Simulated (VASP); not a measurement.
**ZnO: single-point calculation (part 1 of 2)**

System: ZnO (defect cell, 16 atoms in the cell).
Method: Kohn-Sham DFT of a periodic cell, PBEsol, VASP PAW PBE potentials, recommended, no spin polarisation (VASP 6.6.1).

The structure derives from a Materials Project entry. It belongs to a series of runs on one base structure; here: grid = ENCUT=650 dk=0.35 cell=2x2x1 ISMEAR=0 SIGMA=0.05 LREAL=Auto EDIFF=1e-06.

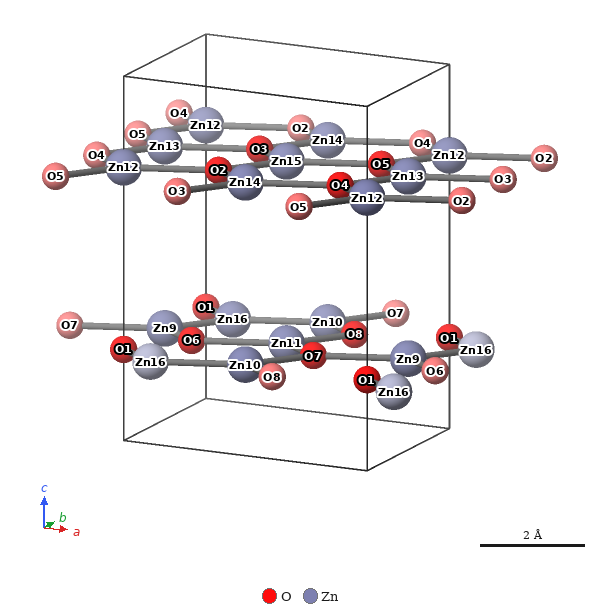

Figure 1. The input geometry (ball-and-stick view of the cell of the calculation, seen slightly off an axis; neighbours outside the cell are drawn fainter; atoms are numbered from 1 in the order of the input).

## INCAR
```
  ALGO = Fast
  EDIFF = 1E-6
  ENCUT = 650
  GGA = PS
  ISIF = 2
  ISMEAR = 0
  LASPH = True
  LCHARG = False
  LREAL = Auto
  LWAVE = False
  NBANDS = 80
  NELM = 120
  PREC = Accurate
  SIGMA = 0.05
```

## KPOINTS
```
k-points
0
Gamma
  4 4 3
```

## POSCAR
```
ZnO
1.0
    6.5759343174      0.0000000000      0.0000000000
   -3.2879671586      5.6949261724      0.0000000000
    0.0000000000      0.0000000000      7.1304413500
O Zn
8 8
Direct
    0.0000000000      0.0000000000      0.2500000000
    0.3333333334      0.1666666666      0.7500000000
    0.3333333334      0.6666666666      0.7500000000
    0.8333333333      0.1666666666      0.7500000000
    0.8333333333      0.6666666666      0.7500000000
    0.1666666666      0.3333333334      0.2500000000
    0.6666666666      0.3333333334      0.2500000000
    0.6666666666      0.8333333333      0.2500000000
    0.0000000000      0.5000000000      0.2500000000
    0.5000000000      0.0000000000      0.2500000000
    0.5000000000      0.5000000000      0.2500000000
    0.0000000000      0.0000000000      0.7500000000
    0.0000000000      0.5000000000      0.7500000000
    0.5000000000      0.0000000000      0.7500000000
    0.5000000000      0.5000000000      0.7500000000
    0.1666666666      0.8333333333      0.2500000000
```

Launched with:
```bash
cat potpaw_PBE.64/O/POTCAR potpaw_PBE.64/Zn/POTCAR > POTCAR
mpirun -np 1 vasp_std > vasp.out
```

## OSZICAR
```
N       E                     dE             d eps       ncg     rms          rms(c)
DAV:   1     0.187455979891E+04    0.18746E+04   -0.76507E+04  2240   0.273E+03
DAV:   2     0.344093312569E+03   -0.15305E+04   -0.14853E+04  2240   0.691E+02
DAV:   3    -0.322418568938E+02   -0.37634E+03   -0.36063E+03  2512   0.268E+02
DAV:   4    -0.753130817533E+02   -0.43071E+02   -0.41909E+02  2488   0.921E+01
DAV:   5    -0.764305109014E+02   -0.11174E+01   -0.11124E+01  2488   0.155E+01    0.290E+01
RMM:   6    -0.639084779164E+02    0.12522E+02   -0.71450E+01  2509   0.293E+01    0.229E+01
RMM:   7    -0.633342094678E+02    0.57427E+00   -0.11487E+01  2440   0.164E+01    0.996E+00
RMM:   8    -0.631564299411E+02    0.17778E+00   -0.25560E+00  2617   0.532E+00    0.766E+00
RMM:   9    -0.628850917887E+02    0.27134E+00   -0.10553E+00  2469   0.409E+00    0.226E+00
RMM:  10    -0.628576014106E+02    0.27490E-01   -0.17653E-01  2474   0.188E+00    0.101E+00
RMM:  11    -0.628524593414E+02    0.51421E-02   -0.68141E-02  2732   0.792E-01    0.344E-01
RMM:  12    -0.628525754770E+02   -0.11614E-03   -0.14391E-02  2738   0.387E-01    0.235E-01
RMM:  13    -0.628530478023E+02   -0.47233E-03   -0.36491E-03  2543   0.284E-01    0.702E-02
RMM:  14    -0.628531732177E+02   -0.12542E-03   -0.10778E-03  2776   0.113E-01    0.509E-02
RMM:  15    -0.628531442166E+02    0.29001E-04   -0.23861E-04  2524   0.541E-02    0.253E-02
RMM:  16    -0.628531422868E+02    0.19298E-05   -0.66217E-05  2634   0.317E-02    0.690E-03
RMM:  17    -0.628531438299E+02   -0.15431E-05   -0.17637E-05  2327   0.128E-02    0.676E-03
RMM:  18    -0.628531442328E+02   -0.40290E-06   -0.40372E-06  1739   0.649E-03
   1 F= -.62853144E+02 E0= -.62850588E+02  d E =-.511340E-02
```

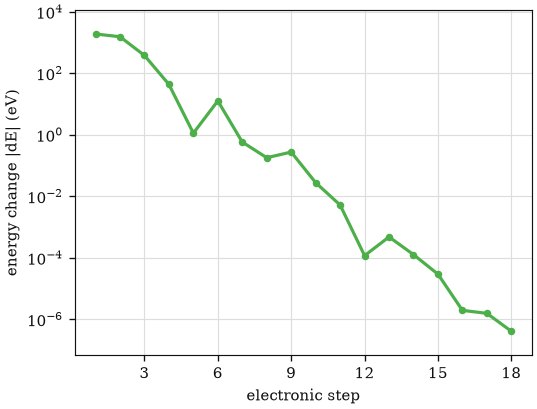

Figure 2. Convergence of the self-consistent field: energy change |dE| against the electronic step. It takes 18 electronic steps. The density is held fixed in the first few steps, and dE rises again when its update begins.

## Parts of OUTCAR
```
EDIFF = 1E-6
   ENCUT = 650
   GGA = PS
   ISIF = 2
   ISMEAR = 0
   LASPH = True
   LREAL = Auto
   NELM = 120
   PREC = Accurate

 Found     14 irreducible k-points:

 Following reciprocal coordinates:
            Coordinates               Weight
  0.000000  0.000000  0.000000      1.000000
  0.250000  0.000000  0.000000      4.000000
 -0.250000  0.250000  0.000000      2.000000
  0.500000  0.000000  0.000000      2.000000
  0.500000  0.500000  0.000000      1.000000
  0.250000  0.250000  0.000000      2.000000
   k-points           NKPTS =     14   k-points in BZ     NKDIM =     14   number of bands    NBANDS=     80
   number of dos      NEDOS =    301   number of ions     NIONS =     16
   total plane-waves  NPLWV = 188160
   dimension x,y,z NGX =    56 NGY =   56 NGZ =   60
   dimension x,y,z NGXF=   112 NGYF=  112 NGZF=  120
   ions per type =               8   8
   NGX,Y,Z   is equivalent  to a cutoff of  14.16, 14.16, 13.99 a.u.
   NGXF,Y,Z  is equivalent  to a cutoff of  28.31, 28.31, 27.98 a.u.
 SYSTEM =  unknown system
   PREC   = accura    normal or accurate (medium, high low for compatibility)
   ISTART =      0    job   : 0-new  1-cont  2-samecut
   ICHARG =      2    charge: 1-file 2-atom 10-const
   ISPIN  =      1    spin polarized calculation?
   LNONCOLLINEAR =      F non collinear calculations
   LSORBIT =      F    spin-orbit coupling
   LASPH  =      T    aspherical Exc in radial PAW
   ENCUT  =  650.0 eV  47.77 Ry    6.91 a.u.  13.67 13.67 14.82*2*pi/ulx,y,z
   NELM   =    120;   NELMIN=  2; NELMDL= -5     # of ELM steps
   EDIFF  = 0.1E-05   stopping-criterion for ELM
   LREAL  =      T    real-space projection
   EDIFFG = 0.1E-04   stopping-criterion for IOM
   NSW    =      0    number of steps for IOM
   IBRION =     -1    ionic relax: 0-MD 1-quasi-New 2-CG
   NFREE  =      0    steps in history (QN), initial steepest desc. (CG)
   ISIF   =      2    stress and relaxation
   ISYM   =      2    0-nonsym 1-usesym 2-fastsym
   POTIM  = 0.5000    time-step for ionic-motion
   TEBEG  =    0.0;   TEEND  =   0.0 temperature during run
   PSTRESS=    0.0 pullay stress
   NELECT =     144.0000    total number of electrons
   NUPDOWN=      -1.0000    fix difference up-down
   EMIN   =  10.00;   EMAX   =-10.00  energy-range for DOS
   EFERMI =   0.00;   METHOD = LEGACY
   ISMEAR =     0;   SIGMA  =   0.05  broadening in eV -4-tet -1-fermi 0-gaus
   EFERMI_NEDOS =   21; number of points for ismear=-14 and -15
   IALGO  =     68    algorithm
   IMIX   =      4    mixing-type and parameters
     AMIX     =   0.40;   BMIX     =  1.00
     AMIX_MAG =   1.60;   BMIX_MAG =  1.00
  volume/ion in A,a.u.               =      16.69       112.63
  Fermi-wavevector in a.u.,A,eV,Ry     =   1.332524  2.518105 24.158775  1.775620
  Thomas-Fermi vector in A             =   2.461452
   LORBIT       =      0    0 simple, 1 ext, 2 COOP (PROOUT), +10 PAW based schemes
   GGA     = PS    functional components
   LHFCALC =     F    Hartree Fock is set to
   AEXX    =    0.0000 exact exchange contribution
   IVDW    =     0    specifies the selected vdW correction
   LEPSILON=     F    determine dielectric tensor
   LRPA    =     F    only Hartree local field effects (RPA)
 non-spin polarized calculation
 RMM-DIIS sequential band-by-band and
 Gauss-broadening in eV      SIGMA  =   0.05
  energy-cutoff  :      650.00
  volume of cell :      267.03
 maximum number of plane-waves:     10098
 NGX is ok and might be reduce to    56
   NGX = 27   NGY = 27   NGZ = 29

 number of electron     143.9999955 magnetization

 Free energy of the ion-electron system (eV)
  ---------------------------------------------------
  ext. energy  EPLUGINS =         0.00000000
  ---------------------------------------------------
  free energy    TOTEN  =       -62.85314423 eV

  energy without entropy =      -62.84803083  energy(sigma->0) =      -62.85058753

 E-fermi :  -0.3361     XC(G=0):  -9.2065     alpha+bet : -5.6351

 val. band max:       -0.3442758466   @ k =   0.5000   0.0000   0.3333
 cond. band min:      -0.2378114417   @ k =   0.5000   0.5000   0.3333
 fundamental gap:      0.1064644050
 Fermi energy:        -0.3360737941

 k-point     1 :       0.0000    0.0000    0.0000
  band No.  band energies     occupation
      1     -18.9500      2.00000
      2     -18.4110      2.00000
      3     -18.1661      2.00000
      4     -17.7320      2.00000
      5     -17.7225      2.00000
      6     -17.6760      2.00000
      7     -17.5767      2.00000
      8     -16.5023      2.00000
      9      -9.3268      2.00000
     10      -9.1442      2.00000
     11      -8.5940      2.00000
     12      -8.4286      2.00000
     13      -8.1454      2.00000
     14      -7.8451      2.00000
     15      -7.5559      2.00000
     16      -7.5245      2.00000
     17      -7.1714      2.00000
     18      -7.1618      2.00000
     19      -6.9999      2.00000
     20      -6.9943      2.00000
     21      -6.9215      2.00000
     22      -6.9205      2.00000
     23      -6.7926      2.00000
     24      -6.7250      2.00000
     25      -6.6764      2.00000
     26      -6.6426      2.00000
     27      -6.6263      2.00000
     28      -6.5249      2.00000
     29      -6.4881      2.00000
     30      -6.4205      2.00000
     31      -6.1544      2.00000
     32      -6.1354      2.00000
     33      -6.0876      2.00000
     34      -6.0786      2.00000
     35      -6.0391      2.00000
     36      -6.0254      2.00000
     37      -6.0170      2.00000
     38      -5.9927      2.00000
     39      -5.9836      2.00000
     40      -5.9313      2.00000
     41      -5.6233      2.00000
     42      -5.6063      2.00000
     43      -5.6017      2.00000
     44      -5.5142      2.00000
     45      -5.4307      2.00000
     46      -5.4294      2.00000
     47      -5.4237      2.00000
     48      -5.4205      2.00000
     49      -5.3345      2.00000
     50      -5.1899      2.00000
     51      -5.1818      2.00000
     52      -4.5527      2.00000
     53      -4.4938      2.00000
     54      -4.4665      2.00000
     55      -4.4475      2.00000
     56      -4.1396      2.00000
     57      -2.9649      2.00000
     58      -2.7556      2.00000
     59      -2.6616      2.00000
     60      -2.6473      2.00000
     61      -2.6359      2.00000
     62      -2.4739      2.00000
     63      -2.4372      2.00000
     64      -1.9114      2.00000
     65      -1.7925      2.00000
     66      -1.7230      2.00000
     67      -1.6879      2.00000
     68      -1.6106      2.00000
     69      -1.4028      2.00000
     70      -1.1133      2.00000
     71      -0.7989      2.00000
     72      -0.7978      2.00000
     73       0.7451      0.00000
     74       0.8890      0.00000
     75       1.3522      0.00000
     76       1.8815      0.00000
     77       3.4272      0.00000
     78       3.5519      0.00000
     79       4.0218      0.00000
     80       4.7957      0.00000

 k-point     2 :       0.2500    0.0000    0.0000
  band No.  band energies     occupation
      1     -18.9056      2.00000
      2     -18.4286      2.00000
      3     -18.1010      2.00000
      4     -17.7910      2.00000
      5     -17.7603      2.00000
      6     -17.7049      2.00000
      7     -17.5909      2.00000
      8     -16.4661      2.00000
      9      -9.3249      2.00000
     10      -9.1739      2.00000
     11      -8.5976      2.00000
     12      -8.4234      2.00000
     13      -8.1316      2.00000
     14      -7.8375      2.00000
     15      -7.5543      2.00000
     16      -7.4518      2.00000
     17      -7.1582      2.00000
     18      -7.1549      2.00000
     19      -7.0853      2.00000
     20      -6.9567      2.00000
     21      -6.9032      2.00000
     22      -6.8550      2.00000
     23      -6.8240      2.00000
     24      -6.7927      2.00000
     25      -6.7230      2.00000
     26      -6.6556      2.00000
     27      -6.6519      2.00000
     28      -6.6034      2.00000
     29      -6.4304      2.00000
     30      -6.3965      2.00000
     31      -6.1968      2.00000
     32      -6.1799      2.00000
     33      -6.1587      2.00000
     34      -6.1352      2.00000
     35      -6.0589      2.00000
     36      -6.0040      2.00000
     37      -5.9955      2.00000
     38      -5.9852      2.00000
     39      -5.9741      2.00000
     40      -5.9340      2.00000
     41      -5.6813      2.00000
     42      -5.6422      2.00000
     43      -5.6071      2.00000
     44      -5.5451      2.00000
     45      -5.4840      2.00000
     46      -5.4673      2.00000
     47      -5.4357      2.00000
     48      -5.3726      2.00000
     49      -5.2948      2.00000
     50      -5.0479      2.00000
     51      -4.7957      2.00000
     52      -4.5860      2.00000
     53      -4.3546      2.00000
     54      -4.3070      2.00000
     55      -3.9520      2.00000
     56      -3.8537      2.00000
     57      -3.1287      2.00000
     58      -2.9911      2.00000
     59      -2.9744      2.00000
     60      -2.6812      2.00000
     61      -2.6754      2.00000
     62      -2.5563      2.00000
     63      -2.3473      2.00000
     64      -2.1643      2.00000
     65      -1.9114      2.00000
     66      -1.8417      2.00000
     67      -1.7339      2.00000
     68      -1.6258      2.00000
     69      -1.5536      2.00000
     70      -1.0662      2.00000
     71      -1.0557      2.00000
     72      -0.9056      2.00000
     73       0.2497      0.00000
     74       1.0817      0.00000
     75       1.7340      0.00000
     76       1.8024      0.00000
     77       3.6592      0.00000
     78       3.8327      0.00000
     79       4.0367      0.00000
     80       4.4881      0.00000

 k-point     3 :      -0.2500    0.2500    0.0000
  band No.  band energies     occupation
      1     -18.9240      2.00000
      2     -18.4297      2.00000
      3     -18.0993      2.00000
      4     -17.7828      2.00000
      5     -17.7254      2.00000
      6     -17.6770      2.00000
      7     -17.6004      2.00000
      8     -16.5208      2.00000
      9      -9.3371      2.00000
     10      -9.1342      2.00000
     11      -8.5932      2.00000
     12      -8.4436      2.00000
     13      -8.1434      2.00000
     14      -7.8147      2.00000
     15      -7.5502      2.00000
     16      -7.4790      2.00000
     17      -7.1964      2.00000
     18      -7.1624      2.00000
     19      -7.0010      2.00000
     20      -6.9890      2.00000
     21      -6.9525      2.00000
     22      -6.8972      2.00000
     23      -6.8244      2.00000
     24      -6.8218      2.00000
     25      -6.7025      2.00000
     26      -6.6680      2.00000
     27      -6.6283      2.00000
     28      -6.6113      2.00000
     29      -6.5227      2.00000
     30      -6.4776      2.00000
     31      -6.1823      2.00000
     32      -6.1698      2.00000
     33      -6.1372      2.00000
     34      -6.0674      2.00000
     35      -6.0601      2.00000
     36      -5.9988      2.00000
     37      -5.9866      2.00000
     38      -5.9865      2.00000
     39      -5.9326      2.00000
     40      -5.7140      2.00000
     41      -5.6827      2.00000
     42      -5.6410      2.00000
     43      -5.6034      2.00000
     44      -5.4852      2.00000
     45      -5.4841      2.00000
     46      -5.4369      2.00000
     47      -5.3958      2.00000
     48      -5.3749      2.00000
     49      -5.2771      2.00000
     50      -4.9974      2.00000
     51      -4.7917      2.00000
     52      -4.4429      2.00000
     53      -4.3383      2.00000
     54      -4.3211      2.00000
     55      -3.9490      2.00000
     56      -3.8517      2.00000
     57      -3.5823      2.00000
     58      -3.0065      2.00000
     59      -2.9786      2.00000
```

Run time: the PBEsol single point behind this (16 atoms in its input) took 8.5 min (wall time) on one MPI rank of Intel Xeon Platinum 8559C (Emerald Rapids). The host was shared with other jobs, which can slow a run.
